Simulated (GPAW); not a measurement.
# Ni K-edge XANES of NiSe (Sederholmite, P6_3/mmc)

Aim: the near-edge shape at the Ni K edge of NiSe (Sederholmite, P6_3/mmc), and what the core hole does to it.

Program: GPAW 26.7.0. Level of theory: X-ray absorption from dipole matrix elements to empty bands, plane-wave PAW LDA. Results are calculated unless marked as measured.

### Step 1. The structure

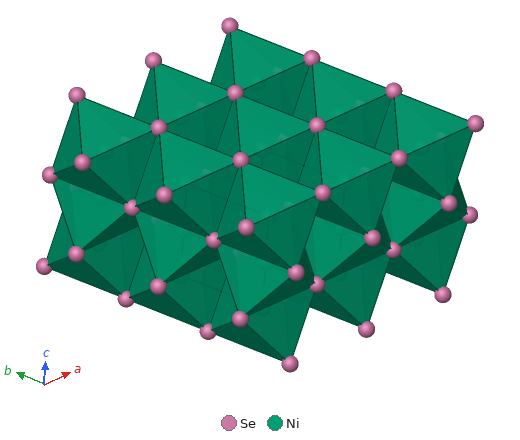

Start, viewed from a free direction; selenium pink, nickel teal. 2×2×1 cells are drawn. Some periodic images of atoms are drawn too.

Structure file:

```
Se Ni
1.0
     3.66130    0.00000    0.00000
    -1.83065    3.17078    0.00000
     0.00000    0.00000    5.35620
Se Ni
2 2
Cartesian
  1.8307 1.0569 4.0171
  0.0000 2.1139 1.3391
  0.0000 0.0000 2.6781
  0.0000 0.0000 0.0000
```

### Step 2. Ground state of the crystal

The ground state comes first: it tells whether the system has a gap, which decides how the excited electron is treated.

Input file scf.py:

```python
import numpy as np
from ase import Atoms
from ase.parallel import parprint, paropen
from gpaw import GPAW, PW, FermiDirac, Mixer, MixerDif, setup_paths
from gpaw.test import gen
setup_paths.insert(0, '.')
gen('Ni', name='nch1s', xcname='LDA', corehole=(1, 0, 0), write_xml=True)
from gpaw.mpi import world
world.barrier()

atoms = Atoms('Se2Ni2',
    cell=[[3.6613, 0, 0],
     [-1.83065, 3.17077881, 0],
     [0, 0, 5.3562]],
    scaled_positions=[[0.66666667, 0.33333333, 0.75],
     [0.33333333, 0.66666667, 0.25],
     [0, 0, 0.5],
     [0, 0, 0]],
    magmoms=[0.0, 0.0, 2.0, 2.0],
    pbc=True)
atoms.calc = calc = GPAW(legacy_gpaw=True, mode=PW(430, force_complex_dtype=True), xc='LDA', setups={2: 'nch1s'},
    kpts={'size': (8, 8, 5), 'gamma': True}, occupations=FermiDirac(0.05),
    charge=0, mixer=MixerDif(0.05, 8, 50), maxiter=150,
    convergence={'density': 0.0001, 'eigenstates': 1e-6}, txt='scf.txt')
energy = atoms.get_potential_energy() + calc.get_reference_energy()
ef = calc.get_fermi_level()
out = dict(energy=energy, fermi=ef, forces=atoms.get_forces().tolist(), magmoms=atoms.get_magnetic_moments().tolist())
parprint(f'all-electron energy {energy:.4f} eV, Fermi level {ef:.4f} eV')
ev = np.array([[calc.get_eigenvalues(k, s) for k in range(len(calc.get_ibz_k_points()))] for s in range(calc.get_number_of_spins())])
out['homo'], out['lumo'], out['counts'] = ev[ev < ef].max(), ev[ev > ef].min(), sorted(set((ev < ef).sum((0, 2)).tolist()))
out['filled'] = (ev[:, 0] < ef).sum(1).tolist()
import json
with paropen('out.json', 'w') as f:
    json.dump(out, f)
```

Started as:

```bash
$ OMP_NUM_THREADS=1 mpirun -n 4 gpaw python scf.py
```

Numbers of over 12 decimals in the logs are rounded to 6 here.

What it wrote:

```text
Input parameters:
  convergence: {density: 0.0001,
                eigenstates: 1e-06}
  kpts: {gamma: True,
         size: (8, 8, 5)}
  maxiter: 150
  mixer: {backend: pulay,
          beta: 0.05,
          method: difference,
          nmaxold: 8,
          weight: 50}
  mode: {ecut: 430.0,
         force_complex_dtype: True,
         name: pw}
  occupations: {fixmagmom: False,
                name: fermi-dirac,
                width: 0.05}
  setups: {2: nch1s}

Initialize ...

[... PAW data sets ...]

Reference energy: -214635.539021  # eV

Spin-polarized calculation.
Initial magnetic moment: 4.000000

[... convergence settings ...]
Symmetries present (total): 12
  [... symmetry matrices ...]

320 k-points: 8 x 8 x 5 Monkhorst-Pack grid + [1/16,1/16,0.000000]
40 k-points in the irreducible part of the Brillouin zone
       k-points in crystal coordinates                weights
   0:     0.00000000    0.00000000    0.00000000          1/320
   1:     0.00000000    0.00000000    0.20000000          2/320
   2:     0.00000000    0.00000000    0.40000000          2/320
   3:     0.12500000    0.00000000   -0.40000000          6/320
   4:     0.12500000    0.00000000   -0.20000000          6/320
   5:     0.12500000    0.00000000    0.00000000          6/320
   6:     0.12500000    0.00000000    0.20000000          6/320
   7:     0.12500000    0.00000000    0.40000000          6/320
   8:     0.25000000   -0.12500000    0.00000000          6/320
   9:     0.25000000   -0.12500000    0.20000000         12/320
          ...
  39:     0.50000000    0.50000000    0.40000000          6/320

Wave functions: Plane wave expansion
  Cutoff energy: 430.000 eV
  Number of coefficients (min, max): 1239, 1272
  Pulay-stress correction: 0.000000 eV/Ang^3 (de/decut=0.000000)
  Using FFTW library
  Wavefunction extrapolation:
    Improved wavefunction reuse through dual PAW basis

Occupation numbers: Fermi-Dirac:
  width: 0.0500  # eV

Eigensolver
   Davidson(niter=2)

Densities:
  Coarse grid: 18*18*27 grid
  Fine grid: 36*36*54 grid
  Total Charge: 0.000000

Density mixing:
  Method: difference
  Backend: pulay
  Linear mixing parameter: 0.05
  old densities: 8
  Width of damping distribution: 1.1
  Damping of long wavelength oscillations: 50

[... Hamiltonian set-up ...]
Number of atoms: 4
Number of atomic orbitals: 32
Number of bands in calculation: 32
Number of valence electrons: 44
Bands to converge: occupied

... initialized

Initializing position-dependent things.

Density initialized from atomic densities
Creating initial wave functions:
  32 bands from LCAO basis set

            Se

       Nie

       Ni

Atomic positions and initial magnetic moments

Positions:
   0 Se     1.830650    1.056926    4.017150    ( 0.0000,  0.0000,  0.0000)
   1 Se    -0.000000    2.113853    1.339050    ( 0.0000,  0.0000,  0.0000)
   2 Ni     0.000000    0.000000    2.678100    ( 0.0000,  0.0000,  2.0000)
   3 Ni     0.000000    0.000000    0.000000    ( 0.0000,  0.0000,  2.0000)

Unit cell:
           periodic     x           y           z      points  spacing
  1. axis:    yes    3.661300    0.000000    0.000000    18     0.1762
  2. axis:    yes   -1.830650    3.170779    0.000000    18     0.1762
  3. axis:    yes    0.000000    0.000000    5.356200    27     0.1984

  Lengths:   3.661300   3.661300   5.356200
  Angles:   90.000000  90.000000 120.000000

Effective grid spacing dv^(1/3) = 0.1923

iter:   1   -26.975068                   +4.0020
iter:   2   -26.889238   -0.65  -1.35    +1.6925
iter:   3   -26.243332   -0.94  -1.45    +0.3610
iter:   4   -26.150714   -2.07  -1.69    +0.2201
iter:   5   -26.113764   -2.66  -1.73    +0.0695
iter:   6   -26.117703   -4.01  -2.23    +0.0136
iter:   7   -26.113474c  -4.81  -2.23    +0.0021
iter:   8   -26.099116c  -3.64  -2.32    -0.0005
iter:   9   -26.098463c  -5.07  -2.65    -0.0005
iter:  10   -26.097685c  -5.32  -2.76    -0.0003
iter:  11   -26.097546c  -5.54  -3.33    -0.0001
iter:  12   -26.097560c  -5.45  -3.46    -0.0001
iter:  13   -26.097521c  -5.71  -3.67    -0.0000
iter:  14   -26.097520c  -7.37c -4.19c   -0.0000

Converged after 14 iterations.

Dipole moment: (-0.000000, 0.000000, 0.000000) |e|*Ang

Total magnetic moment: (0.000000, 0.000000, -0.000005)
Local magnetic moments:
   0 Se ( 0.000000,  0.000000, -0.000000)
   1 Se ( 0.000000,  0.000000, -0.000000)
   2 Ni ( 0.000000,  0.000000, -0.000003)
   3 Ni ( 0.000000,  0.000000, -0.000003)

Energy contributions relative to reference atoms: (reference = -214635.539021)

Kinetic:        +24.425998
Potential:      -18.438674
External:        +0.000000
XC:             -32.150696
Entropy (-ST):   -0.018908
Local:           +0.075307
SIC:             +0.000000
--------------------------
Free energy:    -26.106974
Extrapolated:   -26.097520

Spin contamination: 0.000001 electrons
Showing only first 2 kpts
                      Up                     Down
 Kpt  Band  Eigenvalues  Occupancy  Eigenvalues  Occupancy
  0    20      8.02262    0.98339      8.02261    0.98340
  0    21      8.18212    0.70912      8.18212    0.70912
  0    22      9.80131    0.00000      9.80130    0.00000
  0    23      9.80131    0.00000      9.80131    0.00000

  1    20      7.68852    0.99998      7.68852    0.99998
  1    21      7.69243    0.99998      7.69243    0.99998
  1    22      9.67353    0.00000      9.67353    0.00000
  1    23      9.67355    0.00000      9.67354    0.00000

Fermi level: 8.22668

No gap
No difference between direct/indirect transitions

Forces in eV/Ang:
  0 Se    0.00000    0.00000    0.00007
  1 Se   -0.00000    0.00000   -0.00007
  2 Ni    0.00000   -0.00000    0.00000
  3 Ni    0.00000    0.00000    0.00000
Scalar-relativistic atomic LDA calculation for Ni (Nickel, Z=28)
Core hole in 1s state (1s occupation: 2.0)
600 radial gridpoints.
|------------------------------------------------|
|------------------------------------------------|
[... the atom generator's iteration count ...]

Energy contributions:
-------------------------
Kinetic:    +1537.751258
XC:           -60.699976
Potential:  -2994.820198
-------------------------
Total:      -1517.768916

state      eigenvalue         ekin         rmax
-----------------------------------------------
1s^2.0 :  -301.035028   388.934024        0.035
2s^2.0 :   -35.997604    72.392377        0.205
2p^6.0 :   -31.023259    70.728959        0.165
3s^2.0 :    -4.059448    15.962886        0.640
3p^6.0 :    -2.618967    14.035345        0.646
3d^8.0 :    -0.335915     8.991402        0.627
4s^2.0 :    -0.215280     1.327822        2.220
4p^0.0 :    -0.049170     0.563687        3.144
-----------------------------------------------
(units: Bohr and Hartree)

Generating PAW setup
Kinetic energy of the core from tauc = 1391.507298
Cutoffs:
rc(s)=2.200
rc(p)=2.280
rc(d)=2.150
rc(vbar)=2.220
rc(comp)=2.180
rc(nct)=2.280

Kinetic energy of the core states: 1378.952329
Charge: 0.0
Core electrons: 12.0
Valence electrons: 16.0
Pseudo-core charge: 0.043714
Shape function alpha=2.104
Pseudo-electron charge 4.284307
state    eigenvalue         norm
--------------------------------
4s(2) :    -0.215280     1.060160
*s    :     0.784720
3p(6) :    -2.618967     0.052480
4p(0) :    -0.049170     1.003908
3d(8) :    -0.335915     0.225674
*d    :     0.664085
--------------------------------

Diagonalizing with gridspacing h=0.050

state   all-electron     PAW
-------------------------------
4s:      -0.215280    -0.215531
3p:      -2.618967    -2.619713
3d:      -0.335915    -0.336667
*f:                    0.071842
-------------------------------
all-electron energy -214661.6365 eV, Fermi level 8.2267 eV
```

It took 14 s on 4 MPI ranks of AMD EPYC 9R14 (Zen 4), shared host; peak memory 0.24 GiB.

The mesh shows no gap, so the system is treated as a metal and the core electron is put at the Fermi level (neutral cell).

### Step 3. Spectrum without a core hole, Ni atom 3

This cheap baseline ignores the attraction of the hole: it shows the absorber's empty states as they are in the ground state. The data set with a hole of occupation 0 only carries the core orbital.

The absorber has 6 Se at 2.50 Å (octahedral, site symmetry -3m).

Input file xas.py:

```python
import numpy as np
from ase import Atoms
from ase.parallel import parprint, paropen
from gpaw import GPAW, PW, FermiDirac, Mixer, MixerDif, setup_paths
from gpaw.test import gen
setup_paths.insert(0, '.')
gen('Ni', name='nch1s', xcname='LDA', corehole=(1, 0, 0), write_xml=True)
from gpaw.mpi import world
world.barrier()

atoms = Atoms('Se2Ni2',
    cell=[[3.6613, 0, 0],
     [-1.83065, 3.17077881, 0],
     [0, 0, 5.3562]],
    scaled_positions=[[0.66666667, 0.33333333, 0.75],
     [0.33333333, 0.66666667, 0.25],
     [0, 0, 0.5],
     [0, 0, 0]],
    magmoms=[0.0, 0.0, 2.0, 2.0],
    pbc=True)
atoms.calc = calc = GPAW(legacy_gpaw=True, mode=PW(430, force_complex_dtype=True), xc='LDA', setups={2: 'nch1s'},
    kpts={'size': (11, 11, 7), 'gamma': True}, occupations=FermiDirac(0.1),
    charge=0, mixer=MixerDif(0.05, 8, 50), maxiter=150,
    convergence={'density': 0.0001, 'eigenstates': 1e-6}, txt='scf.txt')
energy = atoms.get_potential_energy() + calc.get_reference_energy()
ef = calc.get_fermi_level()
out = dict(energy=energy, fermi=ef, forces=atoms.get_forces().tolist(), magmoms=atoms.get_magnetic_moments().tolist())
parprint(f'all-electron energy {energy:.4f} eV, Fermi level {ef:.4f} eV')
ev = np.array([[calc.get_eigenvalues(k, s) for k in range(len(calc.get_ibz_k_points()))] for s in range(calc.get_number_of_spins())])
out['homo'], out['lumo'], out['counts'] = ev[ev < ef].max(), ev[ev > ef].min(), sorted(set((ev < ef).sum((0, 2)).tolist()))
out['filled'] = (ev[:, 0] < ef).sum(1).tolist()

from ase.units import Ha
from gpaw.xas import dipole_matrix_elements
nb = int(calc.get_number_of_electrons() / 2) + 50
top, nb = nb, nb + 8 + nb // 12
nscf = calc.fixed_density(kpts={'size': (5, 5, 3), 'gamma': True}, nbands=nb,
    convergence={'bands': top, 'eigenstates': 5e-3}, maxiter=60, txt='nscf.txt')
cell = atoms.cell.array
ops = [cell.T @ U.T @ np.linalg.inv(cell.T) for U in nscf.wfs.kd.symmetry.op_scc]
E = np.arange(-25, 34, 0.1)
fwhm = np.interp(E, [4, 25], [1.44, 3.5])
Y, X, zero, highest = 0, 0, 1e9, 1e9
for spin in range(nscf.get_number_of_spins()):
    wfs = nscf.wfs
    mine = wfs.bd.get_slice()  # this rank's bands
    A = dipole_matrix_elements(wfs.setups[2])
    eps = np.zeros((wfs.kd.nibzkpts, nb))
    d = np.zeros((3, A.shape[1], wfs.kd.nibzkpts, nb), complex)
    for kpt in wfs.kpt_u:
        if kpt.s == spin and 2 in kpt.P_ani:
            eps[kpt.k, mine] = kpt.eps_n * Ha
            d[:, :, kpt.k, mine] = (kpt.weight * wfs.nspins / 2) ** 0.5 * np.inner(A, kpt.P_ani[2])
    world.sum(eps)
    world.sum(d)
    T = np.einsum('amkn,bmkn->abkn', d, d.conj()).real
    T = sum(np.einsum('ai,ijkn,bj->abkn', R, T, R) for R in ops) / len(ops)
    empty = eps > ef
    zero, highest = min(zero, eps[empty].min()), min(highest, eps[:, top - 1].min())
    lines = [(eps, T, empty)] if spin == 0 else lines + [(eps, T, empty)]
for eps, T, empty in lines:
    f = np.einsum('aakn->akn', T).reshape(3, -1)
    x = eps.ravel() - zero
    w = np.interp(x, E, fwhm) / 2.35482
    g = np.exp(-0.5 * ((E[:, None] - x) / w) ** 2) / (w * (2 * np.pi) ** 0.5)
    Y = Y + (f * empty.ravel()) @ g.T
    X = X + (f * ~empty.ravel()) @ g.T
out.update(E=E.round(2).tolist(), xas=Y.tolist(), xes=X.tolist(), zero=zero, valid=highest - zero, nk=len(eps), nb=nb)
for i in range(0, len(E), 10):
    parprint(f'{E[i]:7.2f}', *(f'{v:10.3e}' for v in Y[:, i]))
import json
with paropen('out.json', 'w') as f:
    json.dump(out, f)
```

Started as:

```bash
$ OMP_NUM_THREADS=1 mpirun -n 4 gpaw python xas.py
```

What it wrote:

```text
Input parameters:
  convergence: {density: 0.0001,
                eigenstates: 1e-06}
  kpts: {gamma: True,
         size: (11, 11, 7)}
  maxiter: 150
  mixer: {backend: pulay,
          beta: 0.05,
          method: difference,
          nmaxold: 8,
          weight: 50}
  mode: {ecut: 430.0,
         force_complex_dtype: True,
         name: pw}
  occupations: {fixmagmom: False,
                name: fermi-dirac,
[...]
4s:      -0.215280    -0.215531
3p:      -2.618967    -2.619713
3d:      -0.335915    -0.336667
*f:                    0.071842
-------------------------------
all-electron energy -214661.6274 eV, Fermi level 8.2174 eV
 -25.00 2.225e-254 2.225e-254 4.733e-254
 -24.00 1.326e-244 1.326e-244 2.689e-244
 -23.00 5.113e-235 5.113e-235 9.752e-235
 -22.00 1.279e-225 1.279e-225 2.262e-225
[...]
32.00  3.627e-07  3.627e-07  3.663e-07
  33.00  3.809e-07  3.809e-07  3.451e-07
[key lines of the parts left out:]
Converged after 13 iterations.
Dipole moment: (-0.000000, 0.000000, 0.000000) |e|*Ang
Free energy:    -26.133976
Fermi level: 8.21743
```

The job ended after 30 s (4 MPI ranks; peak memory 0.31 GiB; 2 min of CPU time).

The Ni K spectrum, Ni atom 3, no core hole (energy from the lowest empty level; intensity scaled to a mean of 1 over the first 20 eV; polarised curves are means over the symmetry-equivalent atoms):

```tsv
E (eV)	isotropic	ε ⊥ c	ε ∥ c
-2.0	0.00	0.00	0.00
-0.5	0.12	0.13	0.11
1.0	0.17	0.19	0.14
2.5	0.08	0.09	0.07
4.0	0.48	0.40	0.63
5.5	0.80	0.89	0.62
7.0	1.84	1.80	1.91
8.5	1.39	1.46	1.26
10.0	0.98	0.89	1.16
11.5	1.25	1.29	1.15
13.0	1.23	1.30	1.09
14.5	1.20	1.19	1.23
16.0	1.21	1.24	1.16
17.5	1.23	1.17	1.36
19.0	1.20	1.14	1.32
20.5	1.14	1.13	1.17
22.0	0.93	0.92	0.95
23.5	1.03	1.06	0.97
25.0	1.20	1.24	1.11
26.5	1.04	1.06	1.00
28.0	0.84	0.83	0.87
29.5	0.80	0.74	0.91
31.0	0.91	0.86	0.99
```

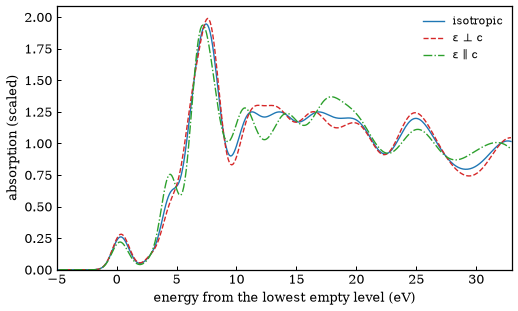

The Ni K edge, Ni atom 3, no core hole: main maxima at 7.5, 11.3 and 13.6 eV.

Main maxima below 30 eV (height): 0.3 eV (0.26), 7.5 eV (1.95), 11.3 eV (1.25), 13.6 eV (1.25), 16.9 eV (1.25) and 25.0 eV (1.20). A K edge sees empty p states. The first eV above the zero hold little dipole weight, as the lowest empty bands are of d character; the main edge, of 4p character, rises through 0.6 near 4 eV above the zero.

The same matrix elements for filled bands give the Ni K emission of Ni atom 3 (ground-state approximation; energy from the lowest empty level, largest value 1):

```tsv
E (eV)	emission
-24.0	0.00
-22.5	0.00
-21.0	0.00
-19.5	0.00
-18.0	0.00
-16.5	0.00
-15.0	0.09
-13.5	0.22
-12.0	0.01
-10.5	0.00
-9.0	0.00
-7.5	0.11
-6.0	0.48
-4.5	0.94
-3.0	0.39
-1.5	0.32
0.0	0.16
1.5	0.00
3.0	0.00
```

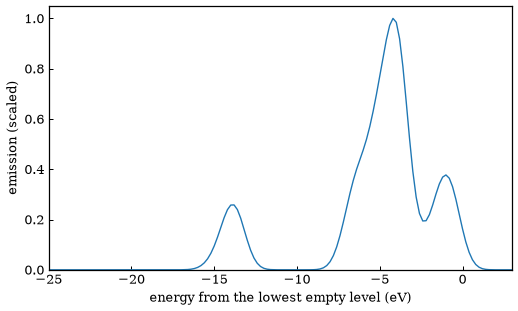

X-ray emission from the filled bands.

Emission maxima: -13.8 eV (0.26), -4.2 eV (1.00) and -1.0 eV (0.38).

### Step 4. Reference energy of the supercell

The photon energy needs a difference of total energies, so the cell and mesh of the coming hole run are first run without a hole.

scf.py: that of step 2 with these lines changed.

```diff
@@ -10,14 +10,22 @@
 
-atoms = Atoms('Se2Ni2',
-    cell=[[3.6613, 0, 0],
-     [-1.83065, 3.17077881, 0],
-     [0, 0, 5.3562]],
-    scaled_positions=[[0.66666667, 0.33333333, 0.75],
-     [0.33333333, 0.66666667, 0.25],
-     [0, 0, 0.5],
-     [0, 0, 0]],
-    magmoms=[0.0, 0.0, 2.0, 2.0],
+atoms = Atoms('Se6Ni6',
+    cell=[[-5.49195, 3.17077881, 0],
+     [-5.49195, -3.17077881, 0],
+     [3.6613, 0, 5.3562]],
+    scaled_positions=[[0.25, 0.91666667, 0.75],
+     [0.58333333, 0.25, 0.75],
+     [0.91666667, 0.58333333, 0.75],
+     [0.41666667, 0.75, 0.25],
+     [0.75, 0.08333333, 0.25],
+     [0.08333333, 0.41666667, 0.25],
+     [0.16666667, 0.16666667, 0.5],
+     [0.5, 0.5, 0.5],
+     [0.83333333, 0.83333333, 0.5],
+     [0, 0, 0],
+     [0.33333333, 0.33333333, 0],
+     [0.66666667, 0.66666667, 0]],
+    magmoms=[0.0, 0.0, 0.0, 0.0, 0.0, 0.0, 2.0, 2.0, 2.0, 2.0, 2.0, 2.0],
     pbc=True)
-atoms.calc = calc = GPAW(legacy_gpaw=True, mode=PW(430, force_complex_dtype=True), xc='LDA', setups={2: 'nch1s'},
-    kpts={'size': (8, 8, 5), 'gamma': True}, occupations=FermiDirac(0.05),
+atoms.calc = calc = GPAW(legacy_gpaw=True, mode=PW(430, force_complex_dtype=True), xc='LDA', setups={6: 'nch1s'},
+    kpts={'size': (3, 3, 3), 'gamma': True}, occupations=FermiDirac(0.1),
     charge=0, mixer=MixerDif(0.05, 8, 50), maxiter=150,
```

Started as:

```bash
$ OMP_NUM_THREADS=1 mpirun -n 4 gpaw python scf.py
```

What it wrote:

```text
Input parameters:
  convergence: {density: 0.0001,
                eigenstates: 1e-06}
  kpts: {gamma: True,
         size: (3, 3, 3)}
  maxiter: 150
  mixer: {backend: pulay,
          beta: 0.05,
          method: difference,
          nmaxold: 8,
          weight: 50}
  mode: {ecut: 430.0,
         force_complex_dtype: True,
         name: pw}
  occupations: {fixmagmom: False,
                name: fermi-dirac,
[...]
*s    :     0.784720
3p(6) :    -2.618967     0.052480
4p(0) :    -0.049170     1.003908
3d(8) :    -0.335915     0.225674
*d    :     0.664085
--------------------------------

Diagonalizing with gridspacing h=0.050

state   all-electron     PAW
-------------------------------
4s:      -0.215280    -0.215531
3p:      -2.618967    -2.619713
3d:      -0.335915    -0.336667
*f:                    0.071842
-------------------------------
all-electron energy -643985.0388 eV, Fermi level 8.2291 eV
[key lines of the parts left out:]
Converged after 18 iterations.
Dipole moment: (0.000000, -0.000000, -0.000000) |e|*Ang
Free energy:    -78.529392
Fermi level: 8.22908
```

It took 52 s on 4 MPI ranks; peak memory 0.46 GiB.

Reference energy: -643985.039 eV with the cores included.

(Part 1 of 2 ends here.)

[Banner, clock and machine lines of the logs are left out without a mark of their own.]

[Logs are printed without paths, hosts, clocks, repeated set-up lines and the standing remarks that a program may print on its own settings, such as how far it seeks lower states.]

[Hosts, paths, dates, database ids (printed as entryN), source tags and the programs' standing remarks are cut or masked in the printed files.]

[Lists of maxima count a maximum above −3 eV only where it reaches 4 % of the highest in the window and stands out from its surroundings by 2 % of it (1.5 % where it reaches 55 %); shoulders and weaker maxima are passed over, and of the rest the first, up to two pre-edge ones and the few strongest are named.]
